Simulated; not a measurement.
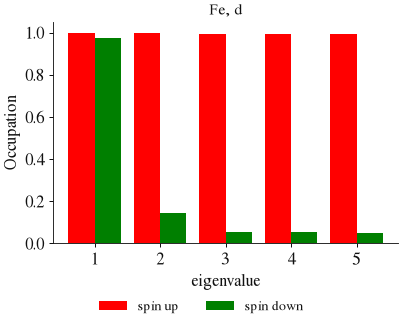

Eigenvalues of the local occupation matrix of the d shell (Löwdin-orthogonalised atomic projectors).

System: FeAg₂SnS₄, space group I-42m, 8 atoms in the cell, a database entry, rescaled.

```cif
data_structure
_symmetry_space_group_name_H-M 'I-42m'
_symmetry_Int_Tables_number 121
_cell_length_a 5.8009
_cell_length_b 5.8009
_cell_length_c 11.0763
_cell_angle_alpha 90.000
_cell_angle_beta 90.000
_cell_angle_gamma 90.000
_cell_volume 372.73
loop_
_atom_site_label
_atom_site_type_symbol
_atom_site_symmetry_multiplicity
_atom_site_Wyckoff_symbol
_atom_site_fract_x
_atom_site_fract_y
_atom_site_fract_z
_atom_site_occupancy
Fe1 Fe 2 a 0.00000 0.00000 0.00000 1
Sn1 Sn 2 b 0.50000 0.50000 0.00000 1
Ag1 Ag 4 d 0.50000 0.00000 0.25000 1
S1 S 8 i 0.24500 0.24500 0.13200 1
```

Computed with an electronic-structure code: DFT with r2SCAN, PAW plane waves, U = 4.85 eV, J = 0.88 eV on Fe d, spin-polarised, 5×5×5 k mesh, 500 eV cutoff.

### How many states of the shell are filled, counting eigenvalues over 0.6?

Counting eigenvalues over 0.6 as filled, Fe has 6 filled d states (d⁶), 5 up and 1 down, high spin; the eigenvalues sum to 6.2. The small eigenvalues come from mixing with neighbours' orbitals.

The run behind this (8 atoms in its input) took 5.7 min on one thread (processor not recorded). The program was a development build.
